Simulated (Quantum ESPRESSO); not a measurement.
# How the atoms sit in LiC

LiC in the orthorhombic space group Immm, a = 3.573 Å, b = 4.808 Å and c = 5.306 Å. This is the relaxed structure, by PBEsol in Quantum ESPRESSO.

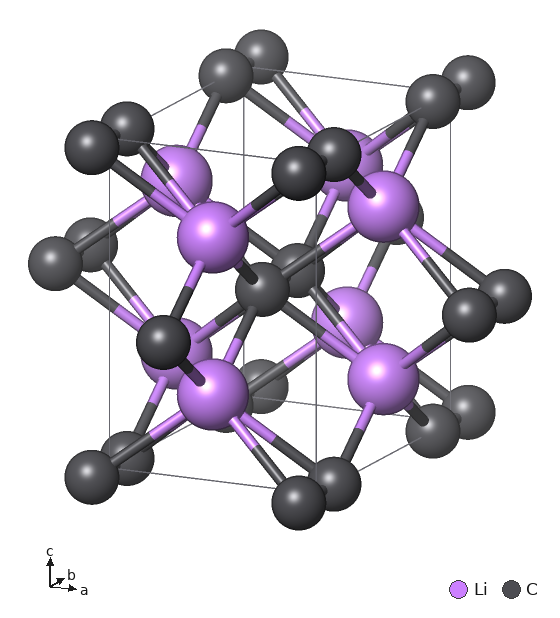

Thin lines mark the conventional cell. Atoms beyond the cell are drawn where they complete the neighbours of those inside.

Each Li has six C neighbours, two at 2.18 Å and four at 2.35 Å. Each C is bound to one C and six Li. Taken together, the bonds run through the whole crystal in three dimensions.

The conventional cell holds 4 formula units in 91.1 Å³, which makes a density of 1.38 g/cm³.

Run time: 71 s on 4 MPI ranks of AMD EPYC 7R13 (Zen 3), shared host (Quantum ESPRESSO's pw.x, cell relaxation, PBEsol, LiC, 4 atoms, k-mesh 6×6×6, cutoff 1115.7 eV).

[This study's Quantum ESPRESSO runs used version 7.5.]
